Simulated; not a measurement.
# PtS₂, PtSe₂ and PtTe₂ side by side

PtS₂, PtSe₂ and PtTe₂ in single layers of one structure, each calculated with the PBE functional. They differ in one element alone, S, Se and Te, which stand in one column of the periodic table. Each panel has its zero at its own valence-band top.

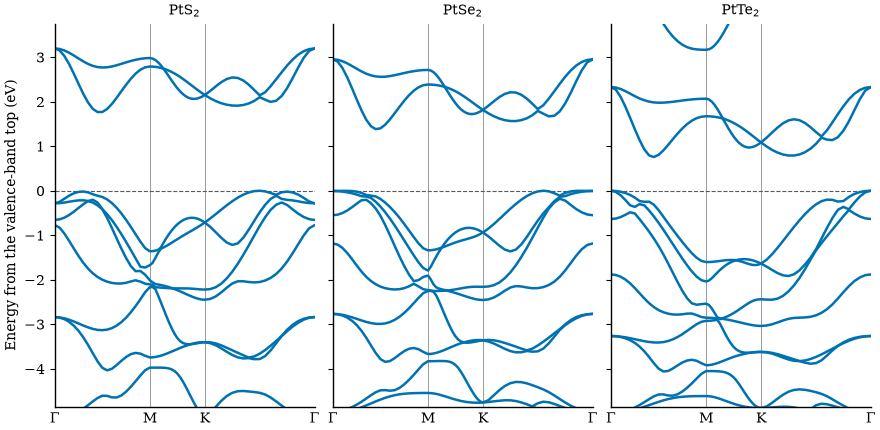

| compound | a (Å) | gap on the path (eV) | kind | valence top | conduction bottom |
| --- | --- | --- | --- | --- | --- |
| PtS₂ | 3.58 | 1.77 | indirect | between Γ and K (about 50 % of the way from Γ) | between Γ and M (about 45 % of the way from Γ) |
| PtSe₂ | 3.75 | 1.38 | indirect | between Γ and K (about 45 % of the way from Γ) | between Γ and M (about 45 % of the way from Γ) |
| PtTe₂ | 4.02 | 0.76 | indirect | Γ | between Γ and M (about 45 % of the way from Γ) |

From PtS₂ to PtTe₂ the gap falls at each step, from 1.77 to 0.76 eV. All three gaps are indirect on this path. Spin–orbit coupling is left out, which matters most for the heaviest of them.

Measured cost of the runs behind these results (SCF and bands, PBE, 3 atoms, cutoff 420 eV), on shared hosts:

| formula | k-mesh | hardware | wall time |
| --- | --- | --- | --- |
| PtS2 | 9×9×1 | 4 threads of Intel Xeon Platinum 8559C (Emerald Rapids) | 1.4 s |
| PtSe2 | 8×8×1 | 4 threads of Intel Xeon Platinum 8559C (Emerald Rapids) | 3.2 s |
| Te2Pt | 8×8×1 | 4 threads of Intel Xeon 6975P-C (Granite Rapids) | 3.1 s |
